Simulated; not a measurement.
# Cs: a listed cell, distorted in several ways

How do energy, forces, pressure and gap of Cs change under moves of single atoms, further strains and shifts, swapped elements, distortions that keep the symmetry, other functionals? Each case is one self-consistent run.

Computed with an electronic-structure code (DFT PBE, scalar-relativistic, plane waves, PAW, unless a step's input says otherwise).

**1. The starting structure**

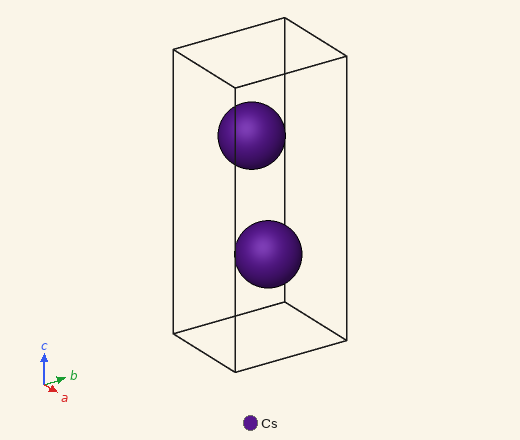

Start, viewed slightly off an axis; caesium purple.

Structure file:

```
Cs
1.0
     5.56631    0.00000    0.00000
    -2.78315    4.82056    0.00000
     0.00000    0.00000    9.25848
Cs
2
Direct
  0.33333 0.66667 0.25000
  0.66667 0.33333 0.75000
```

The structure comes from the Materials Project (structure only).

**2. A distortion of lower symmetry**

Against the listed cell: strain xx, yy, zz, yz, xz, xy = -2.0, -4.3, -4.9, -1.0, -1.7, +2.0 %; atoms moved by 0.15 Å root mean square, at most 0.15 Å.

Contents of input.yaml:

```yaml
crystal:
  lattice:
    - [5.4547572805, 0.1113261211, -0.092901648]
    - [-2.6309673913, 4.556988529, 2.88076e-05]
    - [-0.1545240138, -0.0891591524, 8.8073132803]
  atoms:
    - { symbol: Cs, position: [0.3032022527, 0.6516011314, 0.2540453751] }
    - { symbol: Cs, position: [0.6967977473, 0.3483988686, 0.7459546249] }
basis:
  ecutwfc: 420
kpoints:
  mp_grid: { grid: [8, 8, 4] }
hamiltonian:
  xc: pbe
scf:
  occupations: { method: gaussian, width: 0.1 }
output:
  forces: true
  stress: true
  eigenvalues: true
  populations: true
```

Run with:

```bash
$ dft run input.yaml --threads 1 --pin off --max-ram 1331MiB --backend cpu --events-out ev --progress --plain --runs-dir out
```

Log (excerpt; [...] marks lines left out):

```text
Warning: 2 symmetry operations that the atoms keep within the bar at which the run's group was sought (crystal.symmetry.tolerance 1.0e-5, or twice it) were not taken beside the 2 unitary ones that the detection took (of a slab, those that keep its plane). If the more symmetric cell is [...]
Warning: RAYON_NUM_THREADS=1 ignored (pool sized by the plan → 1); use --threads N
[...]
Pseudopotentials: kind: paw
Pseudopotential: Cs, paw, valence charge 9, recommended cutoff 420 eV (normal), Cs.paw
Functional definition: PBE
[...]
Crystal: 2 atoms, lattice volume = 221.418 Å³
Basis set: ecut = 420 eV, 4313 PW (Γ), exchange–correlation on 80×72×120 points (8 copies of the dense FFT grid, shifted against one another)
Bands: 13, of which v1, the nominal top of the filled ones, is band 9 counted from 1 (8 counted from 0)
Symmetry: 2 space group operations
Space group: P-1 (ITA 2), of the structure as read, at distance tolerance 6.0e-5 Å
k-points: 132 of 256
[...]
SCF iter   1: F=—  HF=-11341.524650 eV  |F-HF|=—  |Δ(HF+E_count)|=         —  Δρ=3.25e-4  dr2=7.15e-4  ethr=1.77e-3  ⟨swp⟩=6.6  Hψ=11398  notcnv=0
[...]
SCF iter   6: F=-11341.524928 eV  HF=-11341.524928 eV  |F-HF|=8.18e-9  |Δ(HF+E_count)|=   2.30e-7  Δρ=2.26e-6  dr2=6.45e-8  ethr=5.56e-10  ⟨swp⟩=7.1  Hψ=9877  notcnv=0
[...]
SCF converged after 6 iterations
Free energy (F): -11341.524928 eV
[...]
E sigma→0 (E₀):  -11341.517313 eV
Entropy (-TS):   -0.015231 eV (-7.616 meV/atom)
Fermi energy:    2.377668 eV
[...]
--- Forces (eV/Å), atoms counted from 1 ---
  atom   1  Cs     0.00648096     0.00374322    -0.02458134
  atom   2  Cs    -0.00648096    -0.00374322     0.02458134
[...]
--- Stress (GPa, compression-positive) ---
        0.145246      -0.012315       0.033248
       -0.012315       0.159459       0.019191
        0.033248       0.019191       0.110944
  P = ⅓ Tr σ = 0.1385 GPa (1.385 kbar)
--- Band table (eV; the first three rows and the last of 132) ---
  k-point 0: bands = ["-21.4352", "-21.4277", "-8.3321", "-8.2043", "-8.1882", "-8.1782", "-8.1742", "-8.1735", "0.6773", "2.3507", "3.1924", "4.6076", "4.7780"]
[...]
--- Löwdin populations: 2 sites ---
  site symbol       q [e]
     0     Cs      8.9701
     1     Cs      8.9701
  spilling = 0.003327 (of n_electrons = 18.000000)
```

Wall time 50 s (1 thread of an x86-64 CPU, shared host); peak memory 0.64 GiB.

Site by site:

| atom | Löwdin electrons |
| --- | --- |
| Cs1 | 8.97 |
| Cs2 | 8.97 |

**3. Substitution of an element, cell strained: Cs → Rb, first probe**

The change: Rb takes all sites of Cs, and lengths are scaled by 0.941 as a first guess of the size; strain xx, yy, zz, yz, xz, xy = -0.5, -0.5, +2.5, +0.0, +0.0, +0.0 %.

Contents of input.yaml:

```yaml
crystal:
  lattice:
    - [5.2096233669, 0.0, 0.0]
    - [-2.6048116835, 4.51166618, 0.0]
    - [0.0, 0.0, 8.9265682569]
  atoms:
    - { symbol: Rb, position: [0.33333333, 0.66666667, 0.25] }
    - { symbol: Rb, position: [0.66666667, 0.33333333, 0.75] }
basis:
  ecutwfc: 420
kpoints:
  mp_grid: { grid: [6, 6, 2] }
hamiltonian:
  xc: pbe
scf:
  occupations: { method: gaussian, width: 0.1 }
output:
  forces: true
  stress: true
  eigenvalues: true
```

Run with:

```bash
$ dft run input.yaml --threads 1 --pin off --max-ram 1331MiB --backend cpu --events-out ev --progress --plain --runs-dir out
```

Log (excerpt; [...] marks lines left out):

```text
[...]
SCF converged after 6 iterations
Free energy (F): -6534.696619 eV
[...]
E sigma→0 (E₀):  -6534.694359 eV
Entropy (-TS):   -0.004521 eV (-2.260 meV/atom)
Fermi energy:    1.501155 eV
[...]
--- Forces (eV/Å), atoms counted from 1 ---
  atom   1  Rb     0.00000000     0.00000000     0.00000000
  atom   2  Rb    -0.00000000    -0.00000000     0.00000000
[...]
--- Stress (GPa, compression-positive) ---
       -0.171155      -0.000000       0.000000
       -0.000000      -0.171155       0.000000
        0.000000       0.000000      -0.562193
  P = ⅓ Tr σ = -0.3015 GPa (-3.015 kbar)
--- Band table (eV; the first three rows and the last of 14) ---
  k-point 0: bands = ["-27.5882", "-27.5868", "-11.6905", "-11.6468", "-11.6468", "-11.6417", "-11.6408", "-11.6408", "-0.3971", "1.4099", "1.8679", "4.6242", "4.8212"]
[...]
```

Wall time 3.3 s (1 thread of an x86-64 CPU, shared host); peak memory 0.39 GiB.

**4. Substitution of an element, cell strained: Cs → Rb**

input.yaml: that of step 3 with these lines changed.

```diff
@@ -11,3 +11,3 @@
 kpoints:
-  mp_grid: { grid: [6, 6, 2] }
+  mp_grid: { grid: [9, 9, 6] }
 hamiltonian:
@@ -20 +20,2 @@
   eigenvalues: true
+  populations: true
```

Run with:

```bash
$ dft run input.yaml --threads 1 --pin off --max-ram 1331MiB --backend cpu --events-out ev --progress --plain --runs-dir out
```

Log (excerpt; [...] marks lines left out):

```text
Warning: RAYON_NUM_THREADS=1 ignored (pool sized by the plan → 1); use --threads N
[...]
Pseudopotentials: kind: paw
Pseudopotential: Rb, paw, valence charge 9, recommended cutoff 420 eV (normal), Rb.paw
Functional definition: PBE
[...]
Crystal: 2 atoms, lattice volume = 209.811 Å³
Basis set: ecut = 420 eV, 4091 PW (Γ), exchange–correlation on 72×72×120 points (8 copies of the dense FFT grid, shifted against one another)
Bands: 13, of which v1, the nominal top of the filled ones, is band 9 counted from 1 (8 counted from 0)
Symmetry: 24 space group operations
Space group: P63/mmc (ITA 194), of the structure as read, at distance tolerance 5.9e-5 Å
k-points: 48 of 486
[...]
SCF iter   1: F=—  HF=-6534.674997 eV  |F-HF|=—  |Δ(HF+E_count)|=         —  Δρ=2.94e-4  dr2=5.87e-4  ethr=1.77e-3  ⟨swp⟩=7.6  Hψ=4190  notcnv=0
[...]
SCF iter   7: F=-6534.676248 eV  HF=-6534.676248 eV  |F-HF|=1.13e-9  |Δ(HF+E_count)|=   1.25e-8  Δρ=1.85e-6  dr2=7.91e-9  ethr=5.56e-10  ⟨swp⟩=6.0  Hψ=3134  notcnv=0
[...]
SCF converged after 7 iterations
Free energy (F): -6534.676248 eV
[...]
E sigma→0 (E₀):  -6534.671169 eV
Entropy (-TS):   -0.010159 eV (-5.080 meV/atom)
Fermi energy:    1.398446 eV
[...]
--- Forces (eV/Å), atoms counted from 1 ---
  atom   1  Rb     0.00000000     0.00000000     0.00000000
  atom   2  Rb    -0.00000000    -0.00000000     0.00000000
[...]
--- Stress (GPa, compression-positive) ---
       -0.264566      -0.000000       0.000000
       -0.000000      -0.264566       0.000000
        0.000000       0.000000      -0.345854
  P = ⅓ Tr σ = -0.2917 GPa (-2.917 kbar)
--- Band table (eV; the first three rows and the last of 48) ---
  k-point 0: bands = ["-27.5901", "-27.5887", "-11.6935", "-11.6480", "-11.6480", "-11.6448", "-11.6420", "-11.6420", "-0.3977", "1.4093", "1.8674", "4.6236", "4.8205"]
[...]
--- Löwdin populations: 2 sites ---
  site symbol       q [e]
     0     Rb      8.9676
     1     Rb      8.9676
  spilling = 0.003599 (of n_electrons = 18.000000)
```

It took 14 s on 1 thread of an x86-64 CPU, shared host; peak memory 0.45 GiB.

Site by site:

| atom | Löwdin electrons |
| --- | --- |
| Rb1 | 8.97 |
| Rb2 | 8.97 |

**5. One atom moved**

Against the listed cell: atom 2 (Cs) moved by 0.23 Å.

Contents of input.yaml:

```yaml
crystal:
  lattice:
    - [5.5663060538, 0.0, 0.0]
    - [-2.7831530269, 4.8205624479, 0.0]
    - [0.0, 0.0, 9.25847896]
  atoms:
    - { symbol: Cs, position: [0.33333333, 0.66666667, 0.25] }
    - { symbol: Cs, position: [0.6900041957, 0.3800083814, 0.75] }
basis:
  ecutwfc: 420
kpoints:
  mp_grid: { grid: [9, 9, 4] }
hamiltonian:
  xc: pbe
scf:
  occupations: { method: gaussian, width: 0.1 }
output:
  forces: true
  stress: true
  eigenvalues: true
```

Run with:

```bash
$ dft run input.yaml --threads 1 --pin off --max-ram 1331MiB --backend cpu --events-out ev --progress --plain --runs-dir out
```

Log (excerpt; [...] marks lines left out):

```text
Warning: RAYON_NUM_THREADS=1 ignored (pool sized by the plan → 1); use --threads N
[...]
Pseudopotentials: kind: paw
Pseudopotential: Cs, paw, valence charge 9, recommended cutoff 420 eV (normal), Cs.paw
Functional definition: PBE
[...]
Crystal: 2 atoms, lattice volume = 248.430 Å³
Basis set: ecut = 420 eV, 4831 PW (Γ), exchange–correlation on 80×80×128 points (8 copies of the dense FFT grid, shifted against one another)
Bands: 13, of which v1, the nominal top of the filled ones, is band 9 counted from 1 (8 counted from 0)
Symmetry: 8 space group operations
Space group: Cmcm (ITA 63), of the structure as read, at distance tolerance 6.3e-5 Å
k-points: 75 of 324
[...]
SCF iter   1: F=—  HF=-11341.530857 eV  |F-HF|=—  |Δ(HF+E_count)|=         —  Δρ=3.57e-4  dr2=7.87e-4  ethr=1.77e-3  ⟨swp⟩=6.6  Hψ=6494  notcnv=0
[...]
SCF iter   6: F=-11341.531306 eV  HF=-11341.531306 eV  |F-HF|=2.05e-8  |Δ(HF+E_count)|=   2.69e-7  Δρ=2.57e-6  dr2=4.09e-8  ethr=5.56e-10  ⟨swp⟩=7.1  Hψ=5664  notcnv=0
[...]
SCF converged after 6 iterations
Free energy (F): -11341.531306 eV
[...]
E sigma→0 (E₀):  -11341.524953 eV
Entropy (-TS):   -0.012707 eV (-6.354 meV/atom)
Fermi energy:    1.932584 eV
[...]
--- Forces (eV/Å), atoms counted from 1 ---
  atom   1  Cs     0.00000000     0.00713579     0.00000000
  atom   2  Cs     0.00000000    -0.00713579     0.00000000
[...]
--- Stress (GPa, compression-positive) ---
       -0.073824       0.000000       0.000000
        0.000000      -0.118003       0.000000
        0.000000       0.000000      -0.112182
  P = ⅓ Tr σ = -0.1013 GPa (-1.013 kbar)
--- Band table (eV; the first three rows and the last of 75) ---
  k-point 0: bands = ["-21.9827", "-21.9788", "-8.8399", "-8.7535", "-8.7484", "-8.7404", "-8.7394", "-8.7370", "0.3114", "1.8682", "2.5651", "4.2006", "4.2516"]
[...]
```

Wall time 27 s (1 thread of an x86-64 CPU, shared host); peak memory 0.57 GiB.

**6. Functional and cell changed: r2SCAN**

The change: strain xx, yy, zz, yz, xz, xy = +4.6, +4.6, +3.1, +0.0, +0.0, +0.0 %.

Contents of input.yaml:

```yaml
crystal:
  lattice:
    - [5.8210202188, 0.0, 0.0]
    - [-2.9105101094, 5.0411513855, 0.0]
    - [0.0, 0.0, 9.5432697728]
  atoms:
    - { symbol: Cs, position: [0.33333333, 0.66666667, 0.25] }
    - { symbol: Cs, position: [0.66666667, 0.33333333, 0.75] }
basis:
  ecutwfc: 500
kpoints:
  mp_grid: { grid: [9, 9, 6] }
hamiltonian:
  xc: r2scan
scf:
  occupations: { method: gaussian, width: 0.1 }
output:
  forces: true
  stress: true
  eigenvalues: true
```

Run with:

```bash
$ dft run input.yaml --threads 1 --pin off --max-ram 1331MiB --backend cpu --events-out ev --progress --plain --runs-dir out
```

Log (excerpt; [...] marks lines left out):

```text
Warning: RAYON_NUM_THREADS=1 ignored (pool sized by the plan → 1); use --threads N
[...]
Pseudopotentials: kind: paw
Pseudopotential: Cs, paw, valence charge 9, recommended cutoff 500 eV (meta_gga), Cs.paw
Functional definition: r2SCAN
[...]
Crystal: 2 atoms, lattice volume = 280.044 Å³
Basis set: ecut = 500 eV, 7163 PW (Γ), exchange–correlation on 180×180×288 points (64 copies of the dense FFT grid, shifted against one another)
Bands: 13, of which v1, the nominal top of the filled ones, is band 9 counted from 1 (8 counted from 0)
Symmetry: 24 space group operations
Space group: P63/mmc (ITA 194), of the structure as read, at distance tolerance 6.5e-5 Å
k-points: 48 of 486
[...]
SCF iter   1: F=—  HF=-11371.811035 eV  |F-HF|=—  |Δ(HF+E_count)|=         —  Δρ=2.09e-3  dr2=1.48e-2  dr2_τ=3.36e-4  ethr=1.77e-3  ⟨swp⟩=7.0  Hψ=4296  notcnv=0
[...]
SCF iter   8: F=-11371.832524 eV  HF=-11371.832524 eV  |F-HF|=1.72e-8  |Δ(HF+E_count)|=   1.70e-6  Δρ=2.28e-6  dr2=6.45e-8  dr2_τ=1.43e-10  ethr=5.56e-10  ⟨swp⟩=6.9  Hψ=4473  notcnv=0
[...]
SCF converged after 8 iterations
Free energy (F): -11371.832524 eV
[...]
E sigma→0 (E₀):  -11371.826239 eV
Entropy (-TS):   -0.012570 eV (-6.285 meV/atom)
Fermi energy:    1.558145 eV
[...]
--- Forces (eV/Å), atoms counted from 1 ---
  atom   1  Cs     0.00000000     0.00000000     0.00000000
  atom   2  Cs     0.00000000    -0.00000000    -0.00000000
[...]
--- Stress (GPa, compression-positive) ---
       -0.183429      -0.000000       0.000000
       -0.000000      -0.183429      -0.000000
        0.000000      -0.000000      -0.160899
  P = ⅓ Tr σ = -0.1759 GPa (-1.759 kbar)
--- Band table (eV; the first three rows and the last of 48) ---
  k-point 0: bands = ["-23.3606", "-23.3580", "-9.8292", "-9.7697", "-9.7697", "-9.7602", "-9.7602", "-9.7596", "-0.0510", "1.6418", "2.0584", "4.1141", "4.1141"]
[...]
```

It took 53 s on 1 thread of an x86-64 CPU, shared host; peak memory 1.1 GiB.

(Part 1 of 2 ends here.)
